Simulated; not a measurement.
# Magnetic state of CrAgSe2 from several starts, part 2 of 2

Aim: find out whether CrAgSe2 carries moments, and which collinear order costs least.

Plane-wave spin-polarised DFT; first run at PBEsol with U = 3.5 eV on Cr d; each input names its own settings.

So far. Step 2 (Order 1, typed as ferro +): The run ends ferromagnetic, with moments up to 3.10 μB.

**3. Order 2, typed as antiferro q=(0,0,1/2) +−**

Level of this step: PBEsol with U = 3.5 eV on Cr d; plane-wave spin-polarised DFT, collinear, default PAW files, self-consistent single point.

Wavevectors q are in fractions of the reciprocal vectors of the first cell as typed.

Now an order with opposed moments, at the same cutoff and smearing.

The shells start from the occupation matrices of the lowest run so far, in the hope that the orders share one orbital state.

This order needs a doubled cell of 8 atoms.

input.yaml reads:

```yaml
crystal:
  lattice:
    - [1.841, 1.0629018456, 7.0766666667]
    - [-1.841, 1.0629018456, 7.0766666667]
    - [0.0, -4.2516073824, 14.1533333334]
  atoms:
    - { symbol: Cr, position: [0.0, 0.0, 0.0], spin: 3.0 }
    - { symbol: Cr, position: [0.0, 0.0, 0.5], spin: -3.0 }
    - { symbol: Ag, position: [0.148, 0.148, 0.074] }
    - { symbol: Ag, position: [0.148, 0.148, 0.574] }
    - { symbol: Se, position: [0.264, 0.264, 0.132] }
    - { symbol: Se, position: [0.264, 0.264, 0.632] }
    - { symbol: Se, position: [0.725, 0.725, 0.3625] }
    - { symbol: Se, position: [0.725, 0.725, 0.8625] }
magnetization:
  spin_polarized: true
kpoints:
  mp_grid: { grid: [10, 10, 5] }
hamiltonian:
  xc: pbesol
  hubbard:
    occupation_matrices:
      a0_more:
        matrix:
          - [0.984, 0.0, 0.0, 0.0, 0.0]
          - [0.0, 0.7149, 0.0, 0.0, 0.1808]
          - [0.0, 0.0, 0.7149, 0.1808, 0.0]
          - [0.0, 0.0, 0.1808, 0.8649, 0.0]
          - [0.0, 0.1808, 0.0, 0.0, 0.8649]
      a0_less:
        matrix:
          - [0.0608, 0.0, 0.0, 0.0, 0.0]
          - [0.0, 0.1772, 0.0, 0.0, -0.0829]
          - [0.0, 0.0, 0.1772, -0.0829, 0.0]
          - [0.0, 0.0, -0.0829, 0.117, 0.0]
          - [0.0, -0.0829, 0.0, 0.0, 0.117]
    sites:
      - { site: 0, l: d, u_eff: 3.5, starting_ns: [{ spin: up, occupation_matrix: a0_more }, { spin: down, occupation_matrix: a0_less }] }
      - { site: 1, l: d, u_eff: 3.5, starting_ns: [{ spin: up, occupation_matrix: a0_less }, { spin: down, occupation_matrix: a0_more }] }
scf:
  occupations: { method: fermi_dirac, width: 0.05 }
  lower_state_search: "off"
checkpoint:
  write: ground.run
  compress: false
  write_wavefunctions: false
  write_every: 100000
output:
  write_density: true
  write_potential: true
  elf: true
  volumetric_format: npy
```

The run is started by

```bash
> dft run input.yaml --threads 4 --pin off --max-ram 8192MiB --backend cpu --events-out ev --progress --plain --runs-dir out
```

Numbers of over 12 decimals in the logs are rounded to 6 here.

The program printed:

```text
[...]
Crystal: 8 atoms, lattice volume = 166.172 Å³
Basis set: ecut = 420 eV, 3269 PW (Γ)
Bands: 82, of which v1, the nominal top of the filled ones, is band 65 counted from 1 (64 counted from 0)
Symmetry: 2 space group operations
[...]
k-points: 141 of 500 (time reversal used)
[...]
Starting moments: Σ|m| = 6 μB on 2 of 8 sites
Starting magnetic order: antiferromagnet; a translation exchanges its spin sublattices: spin-degenerate at every k-point
[...]
SCF iter   1: F=—  HF=-43438.693250 eV  |F-HF|=—  |Δ(HF+E_count)|=         —  Δρ=3.67e-2 (↑3.67e-2 ↓3.67e-2)  dr2=1.70e1  dr2_m=5.32e-1  M=0.000 μB ∫|m|=7.649 μB  β_m=1.00  ethr=3.10e-3  ⟨swp⟩=5.3  Hψ=37257  notcnv=0  defer=104
[...]
SCF iter   2: F=—  HF=-43438.003076 eV  |F-HF|=—  |Δ(HF+E_count)|=   6.90e-1  Δρ=1.57e-2 (↑1.57e-2 ↓1.57e-2)  dr2=3.64e0  dr2_m=5.80e-2  M=0.000 μB ∫|m|=7.634 μB  β_m=1.00  ethr=3.10e-3  ⟨swp⟩=2.2  Hψ=19773  notcnv=0  defer=1005
[...]
spin=Collinear: Resta preconditioning applied to the charge; magnetization (m = ρ↑ − ρ↓) channel mixes plain (no charge-response kernel on spin).
SCF iter   3: F=—  HF=-43437.807142 eV  |F-HF|=—  |Δ(HF+E_count)|=   1.96e-1  Δρ=9.89e-3 (↑9.89e-3 ↓9.89e-3)  dr2=1.74e0  dr2_m=3.28e-3  M=0.000 μB ∫|m|=7.714 μB  β_m=1.00  ethr=2.80e-3  ⟨swp⟩=2.0  Hψ=12107  notcnv=0  defer=1017
[...]
SCF iter  17: F=—  HF=-43437.551727 eV  |F-HF|=—  |Δ(HF+E_count)|=   3.80e-5  Δρ=1.55e-4 (↑1.55e-4 ↓1.55e-4)  dr2=2.63e-5  dr2_m=3.22e-5  M=0.000 μB ∫|m|=7.648 μB  β_m=0.30  ethr=1.34e-8  ⟨swp⟩=2.0  Hψ=11667  notcnv=0  defer=989
[...]
spin-set hold released at iteration 17 (site moments' squared step at or under half its running peak, from the soft ceiling on): the magnetisation degrees of freedom join the quasi-Newton model from the next iteration; the mixer history was flushed
SCF iter  18: F=—  HF=-43437.551751 eV  |F-HF|=—  |Δ(HF+E_count)|=   2.42e-5  Δρ=1.14e-4 (↑1.14e-4 ↓1.14e-4)  dr2=2.70e-6  dr2_m=1.95e-5  M=0.000 μB ∫|m|=7.646 μB  β_m=0.65  ethr=1.34e-8  ⟨swp⟩=2.0  Hψ=15082  notcnv=0  defer=989
[...]
SCF iter  21: F=-43437.551814 eV  HF=-43437.551814 eV  |F-HF|=2.48e-8  |Δ(HF+E_count)|=   6.86e-7  Δρ=1.75e-6 (↑1.75e-6 ↓1.75e-6)  dr2=3.06e-8  dr2_m=7.51e-10  M=0.000 μB ∫|m|=7.633 μB  ethr=7.69e-11  ⟨swp⟩=9.6  Hψ=45280  notcnv=0
SCF 1 converged in 21 iterations: F = -43437.551814 eV  dr2 = 3.06e-8
[...]
SCF converged after 21 iterations
Magnetization: 0.0000 μB (65.0000 up, 65.0000 down)
Absolute magnetization: 7.6410 μB (∫|ρ↑−ρ↓|, with the PAW one-centre terms)
[...]
Per-site moments (μB) at R_I (Å): [(3.037531, 1.014844), (-3.037531, 1.014844), (-0.000764424, 1.015856), (0.000764424, 1.015856), (-0.061001, 1.015856), (0.061001, 1.015856), (0.039688, 1.014844), (-0.039688, 1.014844)]
Free energy (F): -43437.551814 eV
[...]
Internal energy: -43437.550000 eV  (E = F + TS)
E sigma→0 (E₀):  -43437.550907 eV
Entropy (-TS):   -0.001814 eV (-0.227 meV/atom)
Fermi energy:    10.939206 eV
[...]
--- Specified on-site occupations, and those of the state reported ---
  electrons in the specified blocks: 9.5856 specified, 9.5719 found
  site 1 (l=d) ↓: largest change of an orbital's occupation 0.0335; electrons 4.1436 specified, 4.1119 found; spectral distance 0.0317
  site 0 (l=d) ↑: largest change of an orbital's occupation 0.0335; electrons 4.1436 specified, 4.1119 found; spectral distance 0.0317
[...]
--- Band table (eV; the first three rows and the last of 282) ---
  k-point 0 ↑: bands = [... 61 lower, 9.4088, 9.6916, 10.8635, 10.8704, 11.9379, 12.1634, 12.1883, 13.1806, ... 13 higher]
  k-point 1 ↑: bands = [... 61 lower, 9.5961, 9.9411, 10.1634, 10.7188, 11.6842, 12.2784, 12.5931, 13.1686, ... 13 higher]
  k-point 2 ↑: bands = [... 61 lower, 9.8955, 9.9022, 10.2415, 10.4205, 11.1634, 12.4055, 12.8123, 13.1690, ... 13 higher]
  k-point 140 ↓: bands = [... 61 lower, 9.1428, 9.6593, 9.7766, 10.0895, 11.3048, 12.7314, 12.7821, 13.3568, ... 13 higher]
Occupation matrices written to <dir>
```

Wall time 1.9 min (4 threads of Arm Neoverse V1, shared host); peak memory 2.7 GiB.

Site moment by atom:

```csv
atom,site moment (μB)
Cr1,3.04
Cr2,-3.04
Ag3,0.00
Ag4,0.00
Se5,-0.06
Se6,0.06
Se7,0.04
Se8,-0.04
```

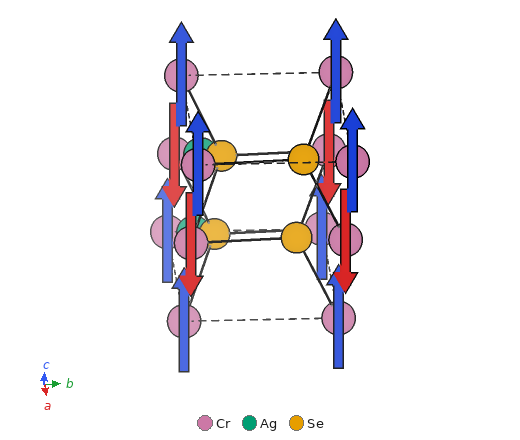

Site moment as arrows, the longest 3.04 μB. Up and down stand for the sign. Arrows give size and sign along the axis of quantisation, drawn up and down the page. The two directions have two colours. Bonds to atoms that aren't drawn are left out. Some periodic images of atoms are drawn too.

The run ends antiferromagnetic, with moments up to 3.04 μB, 14.8 meV an atom above the first run in free energy.

**4. Energies of the orders**

Lowest of the starts tried; no proof of the ground state. Ranking, by row:

```csv
typed order,final state,order kept,energy over the lowest (meV an atom),energy (meV a magnetic atom),largest moment (μB),net moment (μB a cell),atoms
ferro +,ferromagnetic,yes,0,0,3.098,3.003,4
"antiferro q=(0,0,1/2) +-",antiferromagnetic,yes,14.83,59.31,3.038,0,8
```

**5. Outcome**

```
lowest state found                : ferromagnetic (typed ferro +)
largest site moment in that state : 3.10 μB
net moment a cell in that state   : 3 μB
next state                        : antiferromagnetic, 59.3 meV a magnetic atom higher
```

In words: Of the runs that finished, the ferromagnetic state from the start «ferro +» lies lowest, with moments up to 3.10 μB, 59 meV a magnetic atom below the next, an antiferromagnetic state. The moments on Cr change by no more than 2 % between the orders, so they keep their size.

**Limits.** Only free energies at a smearing of 0.05 eV are compared; with states at the Fermi level the differences shift at zero width. Only 2 distinct collinear end states were compared; further patterns, canted and longer-period orders are not in the ranking. Computed site moments are spin alone, inside a sphere; measured ones hold the orbital part as well. The cell is a database entry; whether it is the phase that this substance takes at low temperature was not checked, so the results belong to this structure alone. This state has no gap, for one spin at least. Whether the real crystal is a metal was not checked: correlation or a distortion that this level or cell lacks can open a gap in such compounds, and a U can create order in a metal.

Computed beside measured:

| quantity | measured | PBEsol with U = 3.5 eV on Cr d |
| --- | --- | --- |
| moment (Cr) (μB) | 2.53 | 3.10 (+22.5 %) |

Measured values from arxiv:2109.02582 (2021).

Verdict: The moment is off by +22.5 %. No cell relaxation is part of this session.

[Logs and program files are shortened in this print: banners, set-up blocks, solver, clock and traceback lines can be left out without a mark of their own.]

[Logs are printed without paths, hosts, clocks, repeated set-up lines and the standing remarks that a program may print on its own settings, such as how far it seeks lower states.]

[Hosts, paths, dates, database ids (printed as entryN), source tags and the programs' standing remarks are cut or masked in the printed files.]

[Where a cell is said to come from a database of computed structures, the database is the Materials Project.]
